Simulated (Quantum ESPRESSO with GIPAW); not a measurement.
# Solid-state NMR of BaLiF3 by GIPAW

Aim: the magnetic shielding of every site in BaLiF3.

**The experiment to be reproduced.** 19F isotropic shift -98.2 ppm, in “NMR parameters in alkali, alkaline earth and rare earth fluorides from first principle calculations” (2011; arXiv:1105.1645), quoting earlier work. Shifts are on the scales named with the reference lines below.

Calculated with Quantum ESPRESSO with GIPAW 8.0dev (patched build); DFT, PBEsol, plane-wave PAW (pslibrary 1.0.0 recipes), scalar-relativistic, GIPAW; a patched development version of the program.

## (1) The starting structure

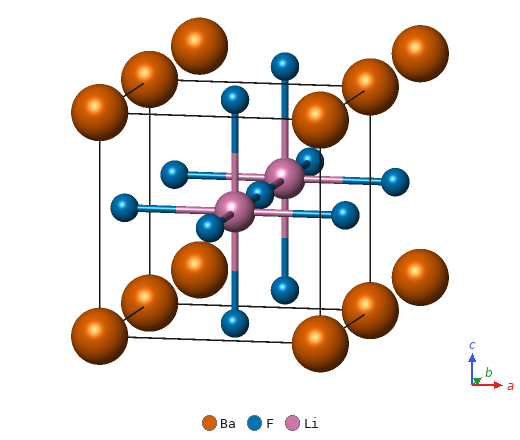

The cell as given, slightly off an axis (barium orange, fluorine blue, lithium pink). 1×2×1 cells are drawn. Some periodic images of atoms are drawn too.

The cell is a computed entry of the Materials Project.

A relaxation of the atoms beforehand (Quantum ESPRESSO with GIPAW) moved none by more than 0.003 Å.

## (2) Self-consistent run

The shielding is a linear response of the occupied states, which this run provides. It is converged far beyond what an energy needs, since the response uses the wavefunctions themselves. No empty states are asked for: the response is solved without them. The mesh has a spacing of 0.40 Å⁻¹ at most. The PAW files were made with ld1.x from the pslibrary 1.0.0 recipes, with GIPAW reconstruction switched on (the recipe of F slightly mended, as the packaged one fails to give a sound file).

The input, scf.in:

```
&control
  calculation = 'scf'
  prefix = 'x'
  outdir = './tmp/'
  pseudo_dir = './'
/
&system
  ibrav = 0
  nat = 5
  ntyp = 3
  ecutwfc = 55
  ecutrho = 330
  nbnd = 17
/
&electrons
  conv_thr = 1.0d-10
  mixing_beta = 0.7
  electron_maxstep = 100
/
ATOMIC_SPECIES
  Ba 137.327 Ba.pbesol-spn-kjpaw_psl.1.0.0-gipaw.UPF
  F 18.998 F.pbesol-n-kjpaw_psl.1.0.0-gipaw.UPF
  Li 6.940 Li.pbesol-sl-kjpaw_psl.1.0.0-gipaw.UPF
CELL_PARAMETERS angstrom
  3.98858164 0.00000000 0.00000000
  0.00000000 3.98858164 0.00000000
  0.00000000 0.00000000 3.98858164
ATOMIC_POSITIONS crystal
  Ba 0.00000000 0.00000000 0.00000000
  F 0.50000000 0.00000000 0.50000000
  F 0.50000000 0.50000000 0.00000000
  F 0.00000000 0.50000000 0.50000000
  Li 0.50000000 0.50000000 0.50000000
K_POINTS automatic
  4 4 4 1 1 1
```

The run is started by

```sh
$ mpirun -np 4 pw.x -nk 4 -in scf.in > scf.out
```

The log of the run:

```text
[...]
as large as its charge; the limit is 4.5
     Functions over the limit replaced by smooth ones with the moment of the charge, as mend_augmentation asks: 4
     This moves results (see INPUT_PW). Waves and levels in the save fit builds from 8.0dev_s219 on
     using ibrav=0 with symmetry is DISCOURAGED, use correct ibrav instead

     bravais-lattice index     =            0
     lattice parameter (alat)  =       7.5373  a.u.
     unit-cell volume          =     428.2053 (a.u.)^3
     number of atoms/cell      =            5
     number of atomic types    =            3
     number of electrons       =        34.00
     number of Kohn-Sham states=           17
     kinetic-energy cutoff     =      55.0000  Ry
     charge density cutoff     =     330.0000  Ry
     scf convergence threshold =      1.0E-10
     mixing beta               =       0.7000
     number of iterations used =            8  plain     mixing
     Exchange-correlation= SLA-PW-PSX-PSC
                           (   1   4  10   8   0   0   0)
[...]
Ba               10.00   137.32700     Ba( 1.00)
     F                 7.00    18.99800     F ( 1.00)
     Li                3.00     6.94000     Li( 1.00)

     48 Sym. Ops., with inversion, found
[...]
number of k points=     4
[...]
Dense  grid:    43387 G-vectors     FFT dimensions: (  45,  45,  45)

     Smooth grid:    23583 G-vectors     FFT dimensions: (  36,  36,  36)

     Check: negative core charge=   -0.000002

     Initial potential from superposition of free atoms

     starting charge      33.9795, renormalised to      34.0000
     Starting wfcs are   22 randomized atomic wfcs

     Self-consistent Calculation

     iteration #  1     ecut=    55.00 Ry     beta= 0.70
     Davidson diagonalization with overlap
     ethr =  1.00E-02,  avg # of iterations =  1.8

     total energy              =    -621.50934986 Ry
     estimated scf accuracy    <       0.49471168 Ry

     iteration #  2     ecut=    55.00 Ry     beta= 0.70
     Davidson diagonalization with overlap
     ethr =  1.46E-03,  avg # of iterations =  3.2

     total energy              =    -621.65830278 Ry
     estimated scf accuracy    <       0.58174941 Ry

     iteration #  3     ecut=    55.00 Ry     beta= 0.70
     Davidson diagonalization with overlap
     ethr =  1.46E-03,  avg # of iterations =  2.0

     total energy              =    -621.76403987 Ry
     estimated scf accuracy    <       0.00322233 Ry

[...]
total energy              =    -621.76840051 Ry
[...]
iteration # 19     ecut=    55.00 Ry     beta= 0.70
     Davidson diagonalization with overlap
     ethr =  2.81E-12,  avg # of iterations =  5.5

     total energy              =    -621.76840051 Ry
     estimated scf accuracy    <          7.2E-09 Ry

     iteration # 20     ecut=    55.00 Ry     beta= 0.70
     Davidson diagonalization with overlap
     ethr =  2.81E-12,  avg # of iterations =  5.0

     End of self-consistent calculation
     [one-electron energies left out]

!    total energy              =    -621.76840051 Ry
     total all-electron energy =    -16878.201770 Ry
     estimated scf accuracy    <          6.2E-11 Ry

     The total energy is the sum of the following terms:
     one-electron contribution =     -62.47341844 Ry
     hartree contribution      =      53.25113522 Ry
     xc contribution           =     -52.35272368 Ry
     ewald contribution        =    -159.53562434 Ry
     one-center paw contrib.   =    -400.65776928 Ry

     convergence has been achieved in  20 iterations
[...]
JOB DONE.
```

The job ended after 11 s (4 MPI ranks of Arm Neoverse V1, shared host; peak memory 0.6 GiB).

It converged in 20 cycles to an estimated accuracy of 6e-11 Ry, on 4 irreducible k-points.

## (3) GIPAW: job nmr

A uniform field breaks periodicity, so gipaw.x applies it as a wave of small q and takes the limit. It solves for the first-order states, builds the induced current and gets the field at each nucleus by Biot–Savart; the PAW spheres add what the smooth waves miss near the nuclei. pawproj makes the reconstruction use the PAW data sets' own projectors.

The input, nmr.in:

```
&inputgipaw
  job = 'nmr'
  prefix = 'x'
  tmp_dir = './tmp/'
  restart_mode = 'from_scratch'
  verbosity = 'low'
  q_gipaw = 0.01
  spline_ps = .true.
  conv_threshold = 1.0d-11
  use_nmr_macroscopic_shape = .false.
  pawproj(1) = .true.
  pawproj(2) = .true.
  pawproj(3) = .true.
/
```

The run is started by

```sh
$ mpirun -np 4 gipaw.x -in nmr.in > nmr.out
```

The log of the run:

```text
[banner, memory and clock lines left out]
[a note of our patched build left out]

     Parallelizing q-star over 1 images

     IMPORTANT: XC functional enforced from input :
     Exchange-correlation= PBESOL
                           (   1   4  10   8   0   0   0)
     Any further DFT definition will be discarded
     Please, verify this is what you really want

     In Ba.pbesol-spn-kjpaw_psl.1.0.0-gipaw.UPF the largest augmentation function (projectors 4 and 5, L = 2) is 20.3 times
     as large as its charge; the limit is 4.5
     Functions over the limit replaced by smooth ones with the moment of the charge, as in the saved run: 4

     Check: negative core charge=   -0.000002
[...]
projs nearly linearly dependent: l=0  n1,n2= 1, 2  s=  0.99040722
[...]
alpha_pv=     80.1031 eV

     spline_ps is .false., expect some extrapolation errors

     q-space interpolation up to    66.00 Rydberg

     GIPAW job: nmr
     NMR macroscopic correction: no
[...]
Computing the magnetic susceptibility     isolve=0    ethr=  0.1000E-10
     Starting from scratch
     k-point #    1 of     4      pool #  1    cpu time:       1.0
[...]
End of magnetic susceptibility calculation

     f-sum rule (1st term):
           -31.6616          0.0000          0.0000
             0.0000        -31.6616          0.0000
             0.0000          0.0000        -31.6616

     f-sum rule (2nd term):
            -0.7799          0.0000          0.0000
             0.0000         -0.7799          0.0000
             0.0000          0.0000         -0.7799

     f-sum rule (should be   -32.4337):
           -32.4415          0.0000          0.0000
             0.0000        -32.4415          0.0000
             0.0000          0.0000        -32.4415

[... susceptibilities left out ...]
     Contributions to the NMR chemical shifts: -------------------------------

     Macroscopic shape contribution in ppm:                    0.00
             0.0000          0.0000          0.0000
             0.0000          0.0000          0.0000
             0.0000          0.0000          0.0000

     Core contribution in ppm:

     Atom  1  Ba  pos: (  0.000000  0.000000  0.000000)  core sigma:        6128.20
     Atom  2  F   pos: (  0.500000  0.000000  0.500000)  core sigma:         305.83
     Atom  3  F   pos: (  0.500000  0.500000  0.000000)  core sigma:         305.83
     Atom  4  F   pos: (  0.000000  0.500000  0.500000)  core sigma:         305.83
     Atom  5  Li  pos: (  0.500000  0.500000  0.500000)  core sigma:           0.00

     Bare contribution in ppm:

     Atom  1  Ba  pos: (  0.000000  0.000000  0.000000)  bare sigma:         103.16
[...]
Atom  2  F   pos: (  0.500000  0.000000  0.500000)  bare sigma:          74.20
[...]
Atom  3  F   pos: (  0.500000  0.500000  0.000000)  bare sigma:          74.20
[...]
Atom  4  F   pos: (  0.000000  0.500000  0.500000)  bare sigma:          74.20
[...]
Atom  5  Li  pos: (  0.500000  0.500000  0.500000)  bare sigma:          10.54
[...]
Diamagnetic contribution in ppm:

     Atom  1  Ba  pos: (  0.000000  0.000000  0.000000)  dia sigma:         -38.38
[...]
Atom  2  F   pos: (  0.500000  0.000000  0.500000)  dia sigma:          43.09
[...]
Atom  3  F   pos: (  0.500000  0.500000  0.000000)  dia sigma:          43.09
[...]
Atom  4  F   pos: (  0.000000  0.500000  0.500000)  dia sigma:          43.09
[...]
Atom  5  Li  pos: (  0.500000  0.500000  0.500000)  dia sigma:          69.85
[...]
Paramagnetic contribution in ppm:

     Atom  1  Ba  pos: (  0.000000  0.000000  0.000000)  para sigma:       -3382.44
[...]
Atom  2  F   pos: (  0.500000  0.000000  0.500000)  para sigma:         103.16
[...]
Atom  3  F   pos: (  0.500000  0.500000  0.000000)  para sigma:         103.16
[...]
Atom  4  F   pos: (  0.000000  0.500000  0.500000)  para sigma:         103.16
[...]
Atom  5  Li  pos: (  0.500000  0.500000  0.500000)  para sigma:          -1.68
[...]
Paramagnetic US occ-occ contribution in ppm:

     Atom  1  Ba  pos: (  0.000000  0.000000  0.000000)  para_oo sigma:         -10.43
[...]
Atom  2  F   pos: (  0.500000  0.000000  0.500000)  para_oo sigma:           0.51
[...]
Atom  3  F   pos: (  0.500000  0.500000  0.000000)  para_oo sigma:           0.51
[...]
Atom  4  F   pos: (  0.000000  0.500000  0.500000)  para_oo sigma:           0.51
[...]
Atom  5  Li  pos: (  0.500000  0.500000  0.500000)  para_oo sigma:          -0.01
[...]
Paramagnetic US L_R Q_R contribution in ppm:

     Atom  1  Ba  pos: (  0.000000  0.000000  0.000000)  para_lq sigma:        2399.44
[...]
Atom  2  F   pos: (  0.500000  0.000000  0.500000)  para_lq sigma:        -307.14
[...]
Atom  3  F   pos: (  0.500000  0.500000  0.000000)  para_lq sigma:        -307.14
[...]
Atom  4  F   pos: (  0.000000  0.500000  0.500000)  para_lq sigma:        -307.14
[...]
Atom  5  Li  pos: (  0.500000  0.500000  0.500000)  para_lq sigma:          -0.24
[...]
Total NMR chemical shifts in ppm: ---------------------------------------
     (adopting the Simpson convention for anisotropy and asymmetry)-----------

     Atom  1  Ba  pos: (  0.000000  0.000000  0.000000)  Total sigma:        5199.55
          5199.5546         -0.0000          0.0000
             0.0000       5199.5546         -0.0000
             0.0000         -0.0000       5199.5546

     Ba      1    anisotropy:      0.00    eta:    0.0000
[...]
Atom  2  F   pos: (  0.500000  0.000000  0.500000)  Total sigma:         219.64
           264.2076         -0.0000          0.0000
            -0.0000        130.5184         -0.0000
            -0.0000          0.0000        264.2076

     F       2    anisotropy:   -133.69    eta:    0.0000
[...]
Atom  3  F   pos: (  0.500000  0.500000  0.000000)  Total sigma:         219.64
[... its tensor is left out ...]
     Atom  4  F   pos: (  0.000000  0.500000  0.500000)  Total sigma:         219.64
[... its tensor is left out ...]
     Atom  5  Li  pos: (  0.500000  0.500000  0.500000)  Total sigma:          78.45
            78.4514          0.0000         -0.0000
             0.0000         78.4514          0.0000
             0.0000         -0.0000         78.4514

     Li      5    anisotropy:     -0.00    eta:    0.0000
[...]
```

Elapsed: 25 s, on 4 MPI ranks; peak memory 0.35 GiB; 1.7 min of CPU time.

The f-sum rule is met to 0.0078 of 32.4 (0.02 %). Converged shieldings require that this miss be small, but a small miss does not prove them. This build smooths some augmentation functions of the files as it reads them, which, it says, moves results; by how much was not measured here.

From the symmetric part of each tensor, with principal values σ11 ≤ σ22 ≤ σ33: σ_iso is their mean, the span is σ33 − σ11 and the skew 3(σ_iso − σ22)/span. (gipaw.x prints an anisotropy in another convention.)

```csv
site,atom no.,atoms in cell,σ_iso (ppm),span (ppm),skew
Ba,1,1,5200,0,-
F,2,3,219.6,133.7,-1.00
Li,5,1,78.45,0.00,-
```

The macroscopic shape term is switched off. For a spherical sample the valence susceptibility of this run would add about 10 ppm to every site, a rough estimate, since the susceptibility converges slowly and lacks part of the PAW terms. Differences within the crystal don't depend on it, but shieldings of different compounds can't be compared to better than a few ppm without it.

Ba and Li sit on cubic site symmetry, where the tensor must be isotropic. An axis of order three or more runs through F, so two principal values coincide and the skew is ±1. In this run the largest span is that of F (site symmetry 4/mmm), with principal values 130.5, 264.2 and 264.2 ppm.

## (4) NMR parameters by site

A shielding is counted from the bare nucleus and a shift from a reference compound, with the opposite sign. A fitted line does better than one reference, as its slope takes up part of the functional's error. For ¹H and ⁷Li, with little paramagnetic shielding, slope and scatter come mostly from geometry, vibration and the shape term.

Shifts follow from reference lines fitted to measured solids with this functional and these files. 19F: δ = (89.7 − σ) / 1.261, zero at CFCl3, fitted to 13 measured values, from BaF2, CdF2, InF3, K3YF6, KF, LiF, MgF2, NaF and YF3 and others, with a scatter of 7.2 ppm r.m.s. (this compound left out) (CaF2 and ScF3 fall off this line, as semilocal functionals put their cations' empty d or f shells too low, and are left out), on σ without the shape term; 7Li: δ = (87.45 − σ), zero at aqueous Li+, fitted to 8 measured values, from Li2CO3, Li2O, Li2S, Li2Si2O5, LiBr, LiCl, LiF and LiPF6, with a scatter of 0.96 ppm r.m.s., with σ taken with the shape term of a sphere (10.1 ppm here). Kinds of site that fitted badly were split off after the misses were seen, so the scatter is that of the points kept.

Covalently bonded atoms count as neighbours within 1.18 times the sum of their radii. Otherwise a cation's neighbours lie within 1.2 times its shortest bond (1.3 for large cations, each anion's radius taken off where they differ), and an anion's are the cations that count it.

```csv
site,atom no.,atoms in cell,surroundings,bonds (Å),δ_iso (ppm)
Ba,1,1,BaF12,2.820,-
F,2,3,bound to Li2Ba4,1.99 to 2.82,-103.1
Li,5,1,LiF6,1.994,-1.07
```

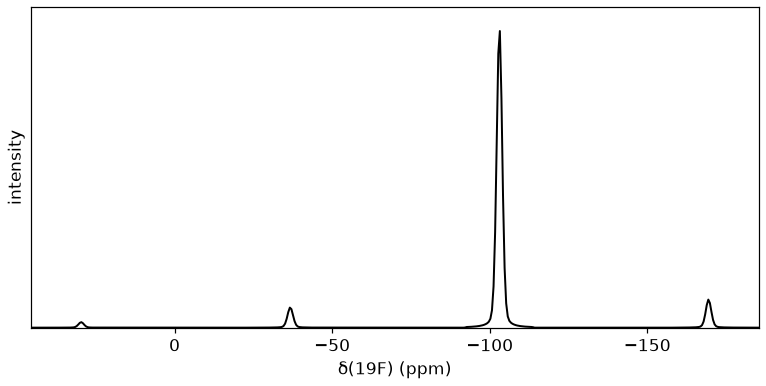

Simulated spectrum: 19F MAS at 25 kHz, 9.4 T (376.7 MHz), lines broadened by 2 ppm; rigid lattice, with dipolar and J couplings left out. Lines over 1.5 % of the strongest (ppm: area): 29.6: 0.02, -36.7: 0.07, -103.1: 1.00, -169.4: 0.09. Spinning sidebands lie 66.4 ppm apart.

## (5) Other settings and structures

Each row names what was changed: another mesh tests the sampling of the zone; another cutoff tests the basis; another functional shows how far the paramagnetic term hangs on the exchange-correlation form.

Changes of σ_iso (ppm) against the run above (PBEsol, cutoffs 55 and 330 Ry, mesh 4×4×4, 2.4 min). Times are CPU times of pw.x and gipaw.x together, on 4 MPI ranks of Arm Neoverse V1, shared host; on a shared host they are rough. A run is marked as doubtful where the f-sum miss passes 0.015 electrons, or that much for each three atoms in larger cells (with Tl, Pb, Hg, Bi or Sn a third of that, or a mesh spacing over 0.26 Å⁻¹), or where the susceptibility is unphysically large.

```csv
run,CPU time,f-sum miss,Ba,F,Li
mesh 5×5×5,4.7 min,0.0070,-0.5,-0.6,-0.00
cutoffs 40 and 330 Ry (marked),91 s,0.040,+1.8,+0.4,+0.07
mesh 3×3×3 (marked),2.3 min,0.034,+38.0,-1.2,-0.01
Wu-Cohen,2.4 min,0.0078,+5.4,+0.7,+0.36
```

The largest move is +38.0 ppm, on Ba, from mesh 3×3×3.

## (6) Calculated and measured

```csv
quantity,site,measured,calculated,difference
19F isotropic shift (ppm),F,-98.2,-103.1,-4.9
```

## (7) Summary of results

```json
{
 "19F shift": "-103.1 ppm",
 "7Li shift": "-1.07 ppm",
 "137Ba shielding without shape term": "5200 ppm"
}
```

In words: 19F has one site (bound to Li2Ba4), with isotropic shift -103.1 ppm. 7Li has one site (LiF6), with isotropic shift -1.07 ppm. Verdict on the shifts: 19F good, missed by 4.9 ppm at most, within the scatter of its line. Going to mesh 5×5×5 changes no isotropic shielding by more than 0.64 ppm, so the main run is converged in that respect. A higher cutoff was not carried through on these files. The largest change with the functional is 5.4 ppm in absolute shielding; part of that drops out once each functional has its own reference line. Spin-orbit coupling is missing, which matters for Ba. The scalar-relativistic files are used with non-relativistic response operators, which weighs most on the heavy atoms' own shieldings. This build of gipaw.x prints that it is not audited and that its numbers are no references by themselves. It also reports spline_ps as false although the input sets it; why was not traced.

[Banner, clock, file and message-heading lines were taken out of the pw.x and gipaw.x logs.]

[Logs are printed without paths, hosts, clocks, repeated set-up lines and the standing remarks that a program may print on its own settings, such as how far it seeks lower states.]

[Hosts, paths, dates, database ids (printed as entryN), source tags and the programs' standing remarks are cut or masked in the printed files.]

[Where no reference line passes its bar on scatter, no shift is given, so a measured shift of this compound may stand uncompared.]
